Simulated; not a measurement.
# Structure of SnO₂

SnO₂ in the cubic space group Pa3̄, a = 5.111 Å. The picture shows the structure after relaxing cell and atoms with PBEsol.

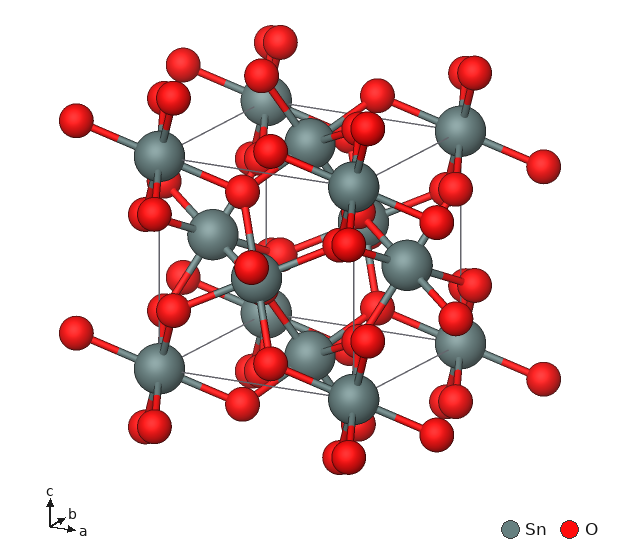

The frame is the conventional cell. Atoms beyond the cell are drawn where they complete the neighbours of those inside.

Around each Sn lie six O, at the corners of a distorted octahedron, 2.09 Å away. The SnO₆ octahedra share corners with one another. Each O is bound to three Sn. The bonds link all atoms into one three-dimensional net.

The conventional cell holds 4 formula units in 133.6 Å³, which makes a density of 7.50 g/cm³. This is not the usual form of SnO₂, which has the space group P4₂/mnm.

Run time: 17 s on 8 threads of Arm Neoverse V1, shared host (cell relaxation, PBEsol, SnO2, 12 atoms, k-mesh 6×6×6, cutoff 600 eV).
